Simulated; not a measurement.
**Field-gradient calculation of ZnS**

ZnS (P3m1, 16 atoms in the cell), computed with DFT, r2SCAN, plane-wave PAW, default files, scalar-relativistic, no spin polarisation.

It belongs to a series of runs on one base structure; here: functional r2SCAN at the relaxed positions.

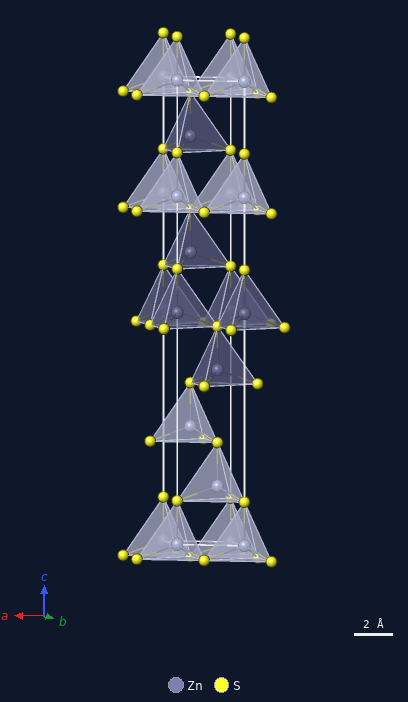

*The structure (polyhedral view of the cell of the calculation, seen at an oblique angle; polyhedra are completed across the faces of the cell).*

Input file:
```yaml
crystal:
  lattice:
    - [3.806330618, 0.0, 0.0]
    - [-1.903165309, 3.2963790104, 0.0]
    - [0.0, 0.0, 24.91097672]
  atoms:
    - { symbol: Zn, position: [0.3333333333, 0.6666666667, 0.1248427] }
    - { symbol: Zn, position: [0.0, 0.0, 0.0002512] }
    - { symbol: Zn, position: [0.6666666667, 0.3333333333, 0.62480889] }
    - { symbol: Zn, position: [0.6666666667, 0.3333333333, 0.8752558] }
    - { symbol: Zn, position: [0.0, 0.0, 0.75001024] }
    - { symbol: Zn, position: [0.3333333333, 0.6666666667, 0.37527448] }
    - { symbol: Zn, position: [0.0, 0.0, 0.49995907] }
    - { symbol: Zn, position: [0.6666666667, 0.3333333333, 0.2499696] }
    - { symbol: S, position: [0.6666666667, 0.3333333333, 0.34388891] }
    - { symbol: S, position: [0.6666666667, 0.3333333333, 0.9690531] }
    - { symbol: S, position: [0.3333333333, 0.6666666667, 0.21848797] }
    - { symbol: S, position: [0.0, 0.0, 0.59353552] }
    - { symbol: S, position: [0.0, 0.0, 0.09379009] }
    - { symbol: S, position: [0.0, 0.0, 0.84379911] }
    - { symbol: S, position: [0.3333333333, 0.6666666667, 0.46887757] }
    - { symbol: S, position: [0.6666666667, 0.3333333333, 0.71859274] }
kpoints:
  mp_grid: { grid: [8, 8, 2] }
scf:
  occupations: { method: fermi_dirac, width: 0.01 }
hamiltonian:
  xc: r2scan
  pseudopotentials: { kind: paw }
output:
  forces: true
  stress: true
  populations: true
  efg:
    quadrupole_moments_barn: { Zn: 0.122, S: -0.0694 }
    contact_densities: true
```

Run on 4 threads of Arm Neoverse V1, 112 GiB of memory available, shared host.

Command:
```bash
dft run input.yaml --threads 4 --pin off --max-ram 8192MiB --backend cpu --events-out ev --progress --plain --runs-dir out
```

Output:
```
Engine: dft, aarch64-unknown-linux-gnu
Pseudopotentials: kind: paw
Pseudopotential: Zn, paw, valence charge 12, recommended cutoff 500 eV (meta_gga), Zn.paw
Pseudopotential: S, paw, valence charge 6, recommended cutoff 500 eV (meta_gga), S.paw
Functional definition: r2SCAN
  parameter k0 = 0.174
  parameter k1 = 0.065
  parameter a1 = 4.9479
  exchange = r2scan_x(k0 = k0, k1 = k1, a1 = a1)
  correlation = r2scan_c
Crystal: 16 atoms, lattice volume = 312.561 Å³
Basis set: ecut = 500 eV, 7837 PW (Γ), exchange–correlation on 120×120×768 points (64 copies of the dense FFT grid, shifted against one another)
Bands: 88, of which v1, the nominal top of the filled ones, is band 72 counted from 1 (71 counted from 0)
Symmetry: 6 space group operations
Space group: P3m1 (ITA 156), of the structure as read, at distance tolerance 6.8e-5 Å
k-points: 20 of 128 (time reversal used)
Non-local potential: Zn, projectors of the file, l = 0: 2, l = 1: 2, l = 2: 3, l = 3: 1
Non-local potential: S, projectors of the file, l = 0: 2, l = 1: 2, l = 2: 2
PAW form: soft (Blöchl's): semilocal exchange-correlation on the pseudo side does not see the compensation charge
PAW frozen core: Zn, regenerated for the run's functional (the file was generated under x = pbe(κ = 0.804, μ = 0.2195149727645171), c = pbe(β = 0.06672455060314922))
PAW frozen core: S, regenerated for the run's functional (the file was generated under x = pbe(κ = 0.804, μ = 0.2195149727645171), c = pbe(β = 0.06672455060314922))
PAW one-centre angular grid: Zn, 590 points (default); XC on 261 of its mesh's 2673 points in the sphere
PAW one-centre angular grid: S, 302 points (default); XC on 160 Gauss nodes
Initial density: superposition of atomic densities (neutral atoms: chi_scale 0, normalization atom), corrected by the library's trained network
Initial wavefunctions: pseudopotential atomic-orbital guess
Functional: x = r2scan, c = r2scan; τ floored in thin density (d = 2e-4 eV/Å³)
SCF iter   1: F=—  HF=-33867.598632 eV  |F-HF|=—  |Δ(HF+E_count)|=         —  Δρ=1.54e-2  dr2=3.73e-1  dr2_τ=5.34e-2  ethr=1.77e-3  ⟨swp⟩=7.7  Hψ=8131  notcnv=0  defer=37
preconditioner: auto → Resta (q_TF=auto, 2.398 Å⁻¹)  ε∞=5.8  [insulator: Δε(μ)=2.733 eV  Ē_g=11.468 eV  σ=0.010 eV  W_gap=1.00  n_scr=84 (ndim 8)  ℏωp=25.2 eV  f_vac=0.031  D(μ)=0.00/eV (n_scr^D=0)  ε∞_Penn≈5.8]
SCF iter   2: F=—  HF=-33867.597065 eV  |F-HF|=—  |Δ(HF+E_count)|=   1.57e-3  Δρ=2.38e-3  dr2=1.09e-2  dr2_τ=2.17e-3  ethr=2.59e-4  ⟨swp⟩=3.0  Hψ=3559  notcnv=0  defer=177
SCF iter   3: F=—  HF=-33867.584308 eV  |F-HF|=—  |Δ(HF+E_count)|=   1.28e-2  Δρ=3.28e-3  dr2=1.57e-2  dr2_τ=1.18e-4  ethr=7.56e-6  ⟨swp⟩=2.9  Hψ=3099  notcnv=0  defer=177
SCF iter   4: F=—  HF=-33867.583051 eV  |F-HF|=—  |Δ(HF+E_count)|=   1.26e-3  Δρ=6.72e-4  dr2=7.79e-4  dr2_τ=3.48e-5  ethr=7.56e-6  ⟨swp⟩=3.0  Hψ=3003  notcnv=0  defer=177
SCF iter   5: F=—  HF=-33867.583164 eV  |F-HF|=—  |Δ(HF+E_count)|=   1.13e-4  Δρ=1.60e-4  dr2=6.49e-5  dr2_τ=1.83e-6  ethr=5.41e-7  ⟨swp⟩=2.5  Hψ=3052  notcnv=0  defer=177
SCF iter   6: F=—  HF=-33867.583028 eV  |F-HF|=—  |Δ(HF+E_count)|=   1.36e-4  Δρ=5.61e-5  dr2=6.60e-6  dr2_τ=3.90e-8  ethr=4.50e-8  ⟨swp⟩=2.0  Hψ=3033  notcnv=0  defer=177
SCF iter   7: F=—  HF=-33867.583029 eV  |F-HF|=—  |Δ(HF+E_count)|=   1.17e-6  Δρ=3.33e-5  dr2=2.05e-6  dr2_τ=1.91e-8  ethr=4.59e-9  ⟨swp⟩=2.0  Hψ=2863  notcnv=0  defer=177
SCF iter   8: F=—  HF=-33867.583029 eV  |F-HF|=—  |Δ(HF+E_count)|=   8.15e-7  Δρ=7.36e-6  dr2=1.41e-7  dr2_τ=2.72e-9  ethr=1.42e-9  ⟨swp⟩=2.0  Hψ=2863  notcnv=0  defer=177
SCF iter   9: F=-33867.583029 eV  HF=-33867.583029 eV  |F-HF|=3.04e-9  |Δ(HF+E_count)|=   5.58e-8  Δρ=1.17e-6  dr2=6.83e-9  dr2_τ=1.64e-10  ethr=6.94e-11  ⟨swp⟩=12.1  Hψ=8724  notcnv=0
SCF 1 converged in 9 iterations: F = -33867.583029 eV  dr2 = 6.83e-9
  greatest PAW one-centre occupation: 0.983 electrons in one spin orbital (limit 2), on the Zn atom at site 3 (counted from 0), in its partial waves of l = 2
SCF converged after 9 iterations
Free energy (F): -33867.583029 eV
Harris-Foulkes:  -33867.583029 eV  (|F-HF|=3.04e-9)
Internal energy: -33867.583029 eV  (E = F + TS)
E sigma→0 (E₀):  -33867.583029 eV
Fermi energy:    7.024716 eV
--- Per-component energies (eV) ---
  E_band       = -6.722555
  E_kinetic    = 1901.006982
  E_local      = -16334.014650  (includes V_loc(G=0)·N_el)
  E_nonlocal   = 5172.841435
  E_hartree    = 6854.470256
  E_xc         = -1726.635420
  E_vxc        = -1186.263993  (∫ρ·V_xc dr)
  E_paw        = -19679.216965  (= ΣΔE_a)
  E_vpaw       = -3327.909291  (= ΣTr[D̂ρ^β])
  E_aug_tail   = -0.000501  (compensation charges beyond the density's cutoff)
  E_vtau       = 58.677970  (kinetic-family band-sum trace: ∫τ·v_τ [+ j·A + Jᵃ·Aᵃ] dr)
  E_ewald      = -10053.695082
  E_core_change = -2.339084  (= ΣΔE_core)
  E_smearing   = -0.000000  (= −TS)
  E_closure    = -0.000000  (closes the sum)
  Σ components = -33867.583029   (vs F -33867.583029, Δ=0.00e0)
--- Forces (eV/Å), atoms counted from 1 ---
  atom   1  Zn     0.00000000    -0.00000000     0.01785429
  atom   2  Zn     0.00000000    -0.00000000    -0.00489676
  atom   3  Zn    -0.00000000     0.00000000     0.01238307
  atom   4  Zn    -0.00000000     0.00000000     0.00401725
  atom   5  Zn     0.00000000    -0.00000000     0.00839427
  atom   6  Zn    -0.00000000     0.00000000    -0.01457298
  atom   7  Zn    -0.00000000     0.00000000     0.00312301
  atom   8  Zn     0.00000000    -0.00000000     0.01084829
  atom   9  S      0.00000000    -0.00000000    -0.00811306
  atom  10  S     -0.00000000     0.00000000    -0.01460342
  atom  11  S     -0.00000000     0.00000000     0.01426658
  atom  12  S      0.00000000    -0.00000000    -0.00374085
  atom  13  S     -0.00000000     0.00000000    -0.00313447
  atom  14  S      0.00000000    -0.00000000    -0.00407644
  atom  15  S      0.00000000    -0.00000000    -0.01821605
  atom  16  S     -0.00000000     0.00000000     0.00043424
  max |Σ_I F_I| component: 3.30e-5 eV/Å
--- Stress (GPa, compression-positive) ---
        0.154218      -0.000000       0.000000
       -0.000000       0.154218       0.000000
        0.000000       0.000000       0.173778
  P = ⅓ Tr σ = 0.1607 GPa (1.607 kbar)
--- PAW observables at the nuclei: V_zz in 10²¹ V/m², potentials from the cell's mean, atoms counted from 1 ---
  atom   1  Zn V_zz =    +0.097369   η = 0.0000   by run symmetry: allowed   C_q = +0.2872 MHz
            electrostatic potential = -3942.425545 V   contact ρ = 166448.254063 e/Å³
  atom   2  Zn V_zz =    +0.052134   η = 0.0000   by run symmetry: allowed   C_q = +0.1538 MHz
            electrostatic potential = -3942.442896 V   contact ρ = 166448.133084 e/Å³
  atom   3  Zn V_zz =    +0.000011   η = 0.0000   by run symmetry: allowed   C_q = +0.0000 MHz
            electrostatic potential = -3942.415771 V   contact ρ = 166448.143707 e/Å³
  atom   4  Zn V_zz =    -0.004133   η = 0.0000   by run symmetry: allowed   C_q = -0.0122 MHz
            electrostatic potential = -3942.441633 V   contact ρ = 166447.971191 e/Å³
  atom   5  Zn V_zz =    +0.032814   η = 0.0000   by run symmetry: allowed   C_q = +0.0968 MHz
            electrostatic potential = -3942.434295 V   contact ρ = 166447.954417 e/Å³
  atom   6  Zn V_zz =    +0.051234   η = 0.0000   by run symmetry: allowed   C_q = +0.1511 MHz
            electrostatic potential = -3942.442323 V   contact ρ = 166448.073791 e/Å³
  atom   7  Zn V_zz =    +0.059492   η = 0.0000   by run symmetry: allowed   C_q = +0.1755 MHz
            electrostatic potential = -3942.417740 V   contact ρ = 166448.271225 e/Å³
  atom   8  Zn V_zz =    +0.001476   η = 0.0000   by run symmetry: allowed   C_q = +0.0044 MHz
            electrostatic potential = -3942.431198 V   contact ρ = 166448.081482 e/Å³
  atom   9  S  V_zz =    +0.253508   η = 0.0000   by run symmetry: allowed   C_q = -0.4254 MHz
            electrostatic potential = -1632.698074 V   contact ρ = 19734.939839 e/Å³
  atom  10  S  V_zz =    +0.196148   η = 0.0000   by run symmetry: allowed   C_q = -0.3292 MHz
            electrostatic potential = -1632.697721 V   contact ρ = 19734.910921 e/Å³
  atom  11  S  V_zz =    +0.097882   η = 0.0000   by run symmetry: allowed   C_q = -0.1643 MHz
            electrostatic potential = -1632.681943 V   contact ρ = 19734.922608 e/Å³
  atom  12  S  V_zz =    +0.030065   η = 0.0000   by run symmetry: allowed   C_q = -0.0505 MHz
            electrostatic potential = -1632.667503 V   contact ρ = 19734.902238 e/Å³
  atom  13  S  V_zz =    -0.035119   η = 0.0000   by run symmetry: allowed   C_q = +0.0589 MHz
            electrostatic potential = -1632.674629 V   contact ρ = 19734.903382 e/Å³
  atom  14  S  V_zz =    +0.288788   η = 0.0000   by run symmetry: allowed   C_q = -0.4846 MHz
            electrostatic potential = -1632.696165 V   contact ρ = 19734.902763 e/Å³
  atom  15  S  V_zz =    -0.005669   η = 0.0000   by run symmetry: allowed   C_q = +0.0095 MHz
            electrostatic potential = -1632.666363 V   contact ρ = 19734.909237 e/Å³
  atom  16  S  V_zz =    +0.255950   η = 0.0000   by run symmetry: allowed   C_q = -0.4295 MHz
            electrostatic potential = -1632.691465 V   contact ρ = 19734.906199 e/Å³
--- Band table (eV; the first three rows and the last of 20) ---
  k-point 0: bands = ["-8.1149", "-8.0018", "-7.9821", "-7.6731", "-7.6725", "-7.3193", "-7.3039", "-7.1457", "-0.9063", "-0.8948", "-0.8946", "-0.8946", "-0.8825", "-0.8825", "-0.8819", "-0.8553", "-0.8553", "-0.8469", "-0.8455", "-0.8310", "-0.8310", "-0.8274", "-0.8274", "-0.7981", "-0.7981", "-0.7871", "-0.7871", "-0.7759", "-0.7759", "-0.6232", "-0.6175", "-0.3728", "-0.3728", "-0.3579", "-0.3579", "-0.3557", "-0.3557", "-0.3478", "-0.3478", "-0.3438", "-0.3438", "-0.3227", "-0.3227", "-0.3113", "-0.3113", "-0.3003", "-0.3003", "-0.1435", "0.1738", "1.1667", "1.1795", "2.7608", "2.7609", "4.5138", "4.5333", "4.7307", "4.7307", "4.8489", "4.8489", "4.8562", "4.8562", "5.1604", "5.1604", "5.1607", "5.1607", "5.4898", "5.4898", "5.5031", "5.5031", "5.6067", "5.6464", "5.6464", "8.3956", "9.1737", "9.2710", "9.3326", "9.4563", "9.5304", "9.7262", "9.7321", "12.3705", "12.4229", "12.4383", "12.4383", "12.5793", "12.5793", "12.6003", "12.6501"]
  k-point 1: bands = ["-8.0875", "-8.0796", "-7.8538", "-7.8456", "-7.4875", "-7.4795", "-7.1936", "-7.1861", "-0.9053", "-0.8953", "-0.8943", "-0.8943", "-0.8833", "-0.8833", "-0.8801", "-0.8732", "-0.8499", "-0.8499", "-0.8435", "-0.8435", "-0.8143", "-0.8143", "-0.8063", "-0.8063", "-0.7831", "-0.7831", "-0.7772", "-0.7772", "-0.7706", "-0.7655", "-0.3852", "-0.3826", "-0.3727", "-0.3727", "-0.3577", "-0.3577", "-0.3558", "-0.3558", "-0.3498", "-0.3498", "-0.3413", "-0.3413", "-0.3241", "-0.3241", "-0.3105", "-0.3105", "-0.3006", "-0.3006", "0.5470", "0.5502", "1.9181", "1.9267", "3.6431", "3.6522", "4.7579", "4.7579", "4.7664", "4.7664", "4.9904", "4.9904", "4.9917", "4.9917", "5.2610", "5.2802", "5.3343", "5.3343", "5.3421", "5.3421", "5.6033", "5.6033", "5.6102", "5.6102", "8.6568", "8.6995", "9.3354", "9.4267", "9.5730", "9.5974", "9.6635", "9.6865", "12.4585", "12.4585", "12.4707", "12.5127", "12.5127", "12.5182", "12.5455", "12.5557"]
  k-point 2: bands = ["-8.0062", "-7.8977", "-7.8784", "-7.5833", "-7.5827", "-7.2489", "-7.2333", "-7.0856", "-0.9135", "-0.9060", "-0.8927", "-0.8754", "-0.8718", "-0.8625", "-0.8590", "-0.8566", "-0.8443", "-0.8383", "-0.8320", "-0.8037", "-0.8021", "-0.8005", "-0.7960", "-0.7879", "-0.7776", "-0.7670", "-0.7648", "-0.7565", "-0.7435", "-0.6123", "-0.6066", "-0.3867", "-0.3770", "-0.3768", "-0.3673", "-0.3623", "-0.3609", "-0.3600", "-0.3421", "-0.3395", "-0.3386", "-0.3320", "-0.3187", "-0.3068", "-0.3047", "-0.2961", "-0.2895", "-0.1047", "0.3372", "1.2465", "1.2581", "2.7180", "2.7182", "3.9577", "4.0620", "4.1062", "4.1597", "4.2146", "4.4788", "4.5655", "4.5836", "4.6093", "4.6216", "4.7902", "4.9620", "4.9623", "5.0739", "5.1276", "5.3361", "5.3481", "5.4720", "5.5127", "9.1475", "9.7224", "9.8018", "10.0115", "10.1332", "10.2088", "10.3830", "10.3864", "11.8050", "11.8451", "11.9900", "12.1208", "12.2435", "12.5949", "12.6917", "12.7340"]
  k-point 19: bands = ["-6.9915", "-6.9826", "-6.9448", "-6.9392", "-6.8907", "-6.8822", "-6.8495", "-6.8456", "-0.8262", "-0.8074", "-0.7848", "-0.7786", "-0.7640", "-0.7334", "-0.7248", "-0.7041", "-0.6920", "-0.6880", "-0.6710", "-0.6566", "-0.6259", "-0.6193", "-0.5875", "-0.5515", "-0.4914", "-0.4832", "-0.4744", "-0.4721", "-0.4433", "-0.4358", "-0.4060", "-0.4011", "-0.3719", "-0.3628", "-0.3588", "-0.3528", "-0.3408", "-0.3347", "-0.3255", "-0.3179", "-0.1470", "-0.1307", "-0.1098", "-0.0898", "-0.0428", "-0.0328", "-0.0285", "-0.0059", "0.6867", "0.7632", "0.8492", "0.9237", "0.9671", "1.0010", "1.1550", "1.2721", "2.0547", "2.2855", "2.3878", "2.6488", "2.6822", "2.9347", "3.1171", "3.2850", "3.3272", "3.5478", "3.6545", "3.8072", "4.0003", "4.0840", "4.1637", "4.2418", "10.3134", "10.4813", "10.4885", "10.8029", "10.8845", "11.0499", "11.3757", "11.6022", "11.7967", "11.9773", "12.0477", "12.1497", "12.2055", "12.5947", "12.7227", "12.9640"]
--- Löwdin populations: 16 sites ---
  site symbol       q [e]
     0     Zn     10.6910
     1     Zn     10.6895
     2     Zn     10.6911
     3     Zn     10.6896
     4     Zn     10.6893
     5     Zn     10.6900
     6     Zn     10.6911
     7     Zn     10.6919
     8      S      7.1206
     9      S      7.1200
    10      S      7.1198
    11      S      7.1197
    12      S      7.1170
    13      S      7.1216
    14      S      7.1169
    15      S      7.1223
  spilling = 0.010546 (of n_electrons = 144.000000)
```

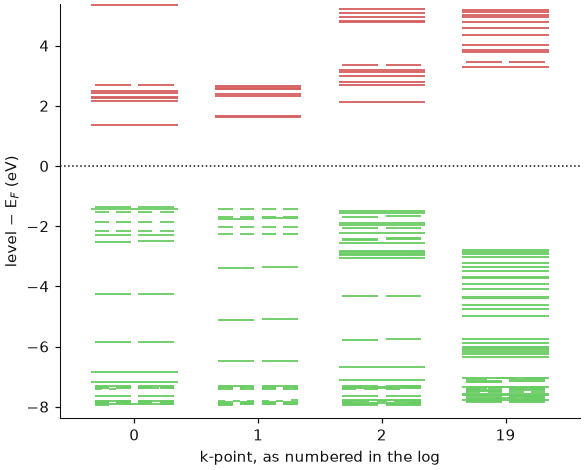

*Kohn–Sham levels near the Fermi level (dotted) at the few k-points that the log prints; levels within 0.02 eV of each other stand side by side.*

Among these points the highest filled and lowest empty levels are 2.75 eV apart, which is the gap on the mesh.

Results in brief:

- outcome: converged
- space group (tolerance 0.01 Å): P3m1 (156)
- electrons treated: 144
- free energy: −33867.5830 eV
- Fermi energy: 7.025 eV
- gap on the k-point mesh: 2.75 eV
- pressure: 0.16 GPa
- field gradient V_zz (10²¹ V/m²): Zn 0.0974, Zn 0.0521, Zn 0.0000, Zn −0.0041, Zn 0.0328, Zn 0.0512, Zn 0.0595, Zn 0.0015 (the first 8 of 16 sites)
- largest force (length of the vector): 0.018 eV/Å
- wall time: 54 s (CPU time 3.4 min)
- peak memory: 1.7 GiB
